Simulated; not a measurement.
Single-point calculation of HgF$_{2}$

System: HgF$_{2}$ (Fm-3m, 3 atoms in the cell).
Method: DFT, PBEsol, plane waves, PAW, spin-orbit coupling.

The structure derives from an entry of the Crystallography Open Database.

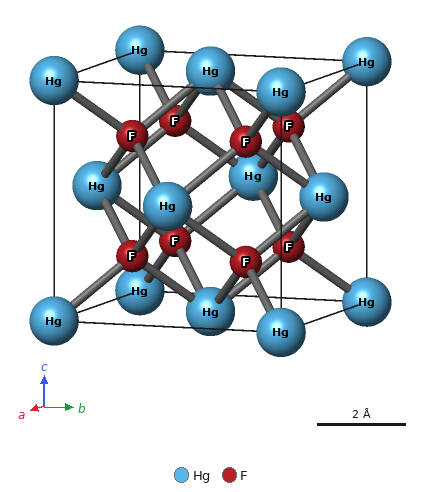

The input geometry (ball-and-stick view of the cell 4 times as large as that of the calculation, set on its symmetry axes, seen slightly off an axis). An atom can appear more than once, as a periodic image. Near neighbours in the periodic cell (some may lie outside the picture): Hg has 8 F at 2.40 Å; F has 4 Hg at 2.40 Å.

Input file:
```yaml
crystal:
  lattice:
    - [0.0, 2.7700007385, 2.7700007385]
    - [2.7700007385, 0.0, 2.7700007385]
    - [2.7700007385, 2.7700007385, 0.0]
  atoms:
    - { symbol: Hg, position: [0.0, 0.0, 0.0] }
    - { symbol: F, position: [0.25, 0.25, 0.25] }
    - { symbol: F, position: [0.75, 0.75, 0.75] }
basis:
  ecutwfc: 420
  ecutrho_ratio: 4
kpoints:
  mp_grid: { grid: [8, 8, 8] }
hamiltonian:
  xc: pbesol
scf:
  occupations: { method: gaussian, width: 0.05 }
  mixing: { preconditioner: kerker }
output:
  forces: true
  stress: true
magnetization:
  noncollinear: true
  spin_orbit: true
```

Launched with:
```bash
dft run input.yaml --threads 4 --pin off --max-ram 9216MiB --backend cpu --events-out ev --progress --plain --runs-dir out
```

What the program printed:
```
Engine: dft, x86_64-unknown-linux-gnu
Pseudopotentials: kind: paw_fr
Pseudopotential: Hg, paw_fr, valence charge 20, recommended cutoff 420 eV (normal), Hg.paw#standard-fr
Pseudopotential: F, paw_fr, valence charge 7, recommended cutoff 420 eV (normal), F.paw#standard-fr
Functional definition: PBEsol
  exchange = pbesol_x
  correlation = pbesol_c
non-collinear run that drives no moment, with spin-orbit: no starting moment large enough to seed its density (crystal.atoms[].spin), no starting occupations that ask for one, no magnetisation constraint and no magnetic field, so the semilocal B_xc is pinned to zero
Crystal: 3 atoms, lattice volume = 42.508 Å³
Basis set: ecut = 420 eV, 869 PW (Γ), exchange–correlation on 54×54×54 points (8 copies of the dense FFT grid, shifted against one another)
Bands: 42, of which v1, the nominal top of the filled ones, is band 34 counted from 1 (33 counted from 0)
Symmetry: 48 space group operations + 48 with time reversal
Magnetic group: BNS 225.117 (UNI 1619), of the structure as read, at distance tolerance 3.5e-5 Å
k-points: 29 of 512
Projection manifold: j_resolved (fully-relativistic pseudo-atomic orbitals)
Non-local potential: Hg, projectors of the file, l = 0: 3, l = 1: 4, l = 2: 4, l = 3: 2
Non-local potential: F, projectors of the file, l = 0: 2, l = 1: 4, l = 2: 2
PAW form: soft (Blöchl's): semilocal exchange-correlation on the pseudo side does not see the compensation charge
PAW frozen core: Hg, regenerated for the run's functional, and the local potential with it (the file was generated under x = pbe(κ = 0.804, μ = 0.2195149727645171), c = pbe(β = 0.06672455060314922))
PAW frozen core: F, regenerated for the run's functional, and the local potential with it (the file was generated under x = pbe(κ = 0.804, μ = 0.2195149727645171), c = pbe(β = 0.06672455060314922))
PAW one-centre angular grid: Hg, 590 points (default); XC on 64 Gauss nodes
PAW one-centre angular grid: F, 110 points (default); XC on 64 Gauss nodes
Initial density: superposition of atomic densities (chi_scale 0.1, normalization cell, long waves kept (reshape's long-wave potential 0.01 eV rms))
Initial wavefunctions: pseudopotential atomic-orbital guess
Functional: x = pbesol(κ = 0.804, μ = 0.12345679012345678), c = pbesol(β = 0.046)
spin=Noncollinear: Kerker preconditioning applied to the charge; magnetization (m_x, m_y, m_z) channels mix plain (no charge-response kernel on spin).
SCF iter   1: F=—  HF=-15312.337162 eV  |F-HF|=—  |Δ(HF+E_count)|=         —  Δρ=2.14e-1  dr2=1.77e1  dr2_m=0.00e0 (ungated)  ethr=3.10e-3  |M|=0.00e0 ∫|m|=0.00e0 μB  |m|>n=0.0e0 m-floor=0.0e0 τ_xc=0.0e0  β_m=0.30  ⟨swp⟩=7.4  Hψ=2884  notcnv=0  defer=14
SCF iter   2: F=—  HF=-15308.580860 eV  |F-HF|=—  |Δ(HF+E_count)|=    3.76e0  Δρ=9.28e-2  dr2=4.26e0  dr2_m=0.00e0 (ungated)  ethr=3.10e-3  |M|=0.00e0 ∫|m|=0.00e0 μB  |m|>n=0.0e0 m-floor=0.0e0 τ_xc=0.0e0  β_m=0.41  ⟨swp⟩=2.9  Hψ=1206  notcnv=0  defer=104
SCF iter   3: F=—  HF=-15307.408158 eV  |F-HF|=—  |Δ(HF+E_count)|=    1.17e0  Δρ=3.24e-2  dr2=4.54e-1  dr2_m=0.00e0 (ungated)  ethr=3.10e-3  |M|=0.00e0 ∫|m|=0.00e0 μB  |m|>n=0.0e0 m-floor=0.0e0 τ_xc=0.0e0  β_m=0.64  ⟨swp⟩=2.8  Hψ=1140  notcnv=0  defer=108
SCF iter   4: F=—  HF=-15307.296092 eV  |F-HF|=—  |Δ(HF+E_count)|=   1.12e-1  Δρ=8.90e-3  dr2=2.74e-2  dr2_m=0.00e0 (ungated)  ethr=1.33e-3  |M|=0.00e0 ∫|m|=0.00e0 μB  |m|>n=0.0e0 m-floor=0.0e0 τ_xc=0.0e0  β_m=0.82  ⟨swp⟩=2.7  Hψ=1125  notcnv=0  defer=110
SCF iter   5: F=—  HF=-15307.292867 eV  |F-HF|=—  |Δ(HF+E_count)|=   3.22e-3  Δρ=2.24e-3  dr2=3.81e-3  dr2_m=0.00e0 (ungated)  ethr=8.07e-5  |M|=0.00e0 ∫|m|=0.00e0 μB  |m|>n=0.0e0 m-floor=0.0e0 τ_xc=0.0e0  β_m=0.91  ⟨swp⟩=3.0  Hψ=990  notcnv=0  defer=110
SCF iter   6: F=—  HF=-15307.294901 eV  |F-HF|=—  |Δ(HF+E_count)|=   2.03e-3  Δρ=1.07e-3  dr2=5.72e-4  dr2_m=0.00e0 (ungated)  ethr=1.12e-5  |M|=0.00e0 ∫|m|=0.00e0 μB  |m|>n=0.0e0 m-floor=0.0e0 τ_xc=0.0e0  β_m=0.95  ⟨swp⟩=2.5  Hψ=886  notcnv=0  defer=110
SCF iter   7: F=—  HF=-15307.296101 eV  |F-HF|=—  |Δ(HF+E_count)|=   1.20e-3  Δρ=3.29e-4  dr2=5.99e-5  dr2_m=0.00e0 (ungated)  ethr=1.68e-6  |M|=0.00e0 ∫|m|=0.00e0 μB  |m|>n=0.0e0 m-floor=0.0e0 τ_xc=0.0e0  β_m=0.98  ⟨swp⟩=2.0  Hψ=905  notcnv=0  defer=110
SCF iter   8: F=—  HF=-15307.296351 eV  |F-HF|=—  |Δ(HF+E_count)|=   2.50e-4  Δρ=6.58e-5  dr2=1.76e-6  dr2_m=0.00e0 (ungated)  ethr=1.76e-7  |M|=0.00e0 ∫|m|=0.00e0 μB  |m|>n=0.0e0 m-floor=0.0e0 τ_xc=0.0e0  β_m=0.99  ⟨swp⟩=2.0  Hψ=974  notcnv=0  defer=110
SCF iter   9: F=-15307.296362 eV  HF=-15307.296362 eV  |F-HF|=2.01e-7  |Δ(HF+E_count)|=   1.15e-5  Δρ=1.54e-5  dr2=7.96e-8  dr2_m=0.00e0 (ungated)  ethr=2.94e-10  |M|=0.00e0 ∫|m|=0.00e0 μB  |m|>n=0.0e0 m-floor=0.0e0 τ_xc=0.0e0  ⟨swp⟩=3.0  Hψ=2518  notcnv=0
SCF 1 converged in 9 iterations: F = -15307.296362 eV  dr2 = 7.96e-8
  greatest PAW one-centre occupation: 1.000 electrons in one spin orbital (limit 2), on the Hg atom at site 0 (counted from 0), in its partial waves of l = 0
SCF converged after 9 iterations
Magnetization: |M| = 0.0000 μB,  M = (+0.0000, +0.0000, +0.0000) μB
Absolute magnetization: 0.0000 μB (∫|m|)
  site 0: m = (+0.0000, +0.0000, +0.0000) μB, |m| = 0.0000 μB  (R = 0.99 Å)
  site 1: m = (+0.0000, +0.0000, +0.0000) μB, |m| = 0.0000 μB  (R = 0.99 Å)
  site 2: m = (+0.0000, +0.0000, +0.0000) μB, |m| = 0.0000 μB  (R = 0.99 Å)
Free energy (F): -15307.296362 eV
Harris-Foulkes:  -15307.296362 eV  (|F-HF|=2.01e-7)
Internal energy: -15307.296362 eV  (E = F + TS)
E sigma→0 (E₀):  -15307.296362 eV
Fermi energy:    7.463362 eV
--- Per-component energies (eV) ---
  E_band       = -496.373261
  E_kinetic    = 1011.717822
  E_local      = -3811.503468  (includes V_loc(G=0)·N_el)
  E_nonlocal   = 213.559649
  E_hartree    = 1558.183591
  E_xc         = -372.968845
  E_vxc        = -460.317114  (∫ρ·V_xc dr)
  E_paw        = -10216.945159  (= ΣΔE_a)
  E_vpaw       = -566.187244  (= ΣTr[D̂ρ^β])
  E_aug_tail   = 0.004948  (compensation charges beyond the density's cutoff)
  E_ewald      = -3689.764276
  E_core_change = 0.419377  (= ΣΔE_core)
  E_smearing   = -0.000000  (= −TS)
  E_closure    = -0.000000  (closes the sum)
  Σ components = -15307.296362   (vs F -15307.296362, Δ=0.00e0)
--- Forces (eV/Å), atoms counted from 1 ---
  atom   1  Hg     0.00000000    -0.00000000    -0.00000000
  atom   2  F     -0.00000000     0.00000000     0.00000000
  atom   3  F      0.00000000    -0.00000000    -0.00000000
  max |Σ_I F_I| component: 1.16e-17 eV/Å
--- Stress (GPa, compression-positive) ---
       -0.271851       0.000000      -0.000000
        0.000000      -0.271851      -0.000000
       -0.000000      -0.000000      -0.271851
  P = ⅓ Tr σ = -0.2719 GPa (-2.719 kbar)
```

Results in brief:

```tsv
quantity	value
outcome	converged
space group (tolerance 0.01 Å)	Fm-3m (225)
electrons treated	34
free energy	−15307.2964 eV
Fermi energy	7.463 eV
net moment of the cell	0.00 μB
integrated absolute moment	0.00 μB
pressure	−0.27 GPa
largest force (length of the vector)	under 0.001 eV/Å
hardware	4 threads of Intel Xeon @ 2.50GHz (Skylake/Cascade Lake), 32 GiB of memory available, shared host
wall time	2.5 s (CPU time 7.7 s)
peak memory	0.54 GiB
```

Settings chosen away from the usual ones: scf.mixing.preconditioner = "kerker".
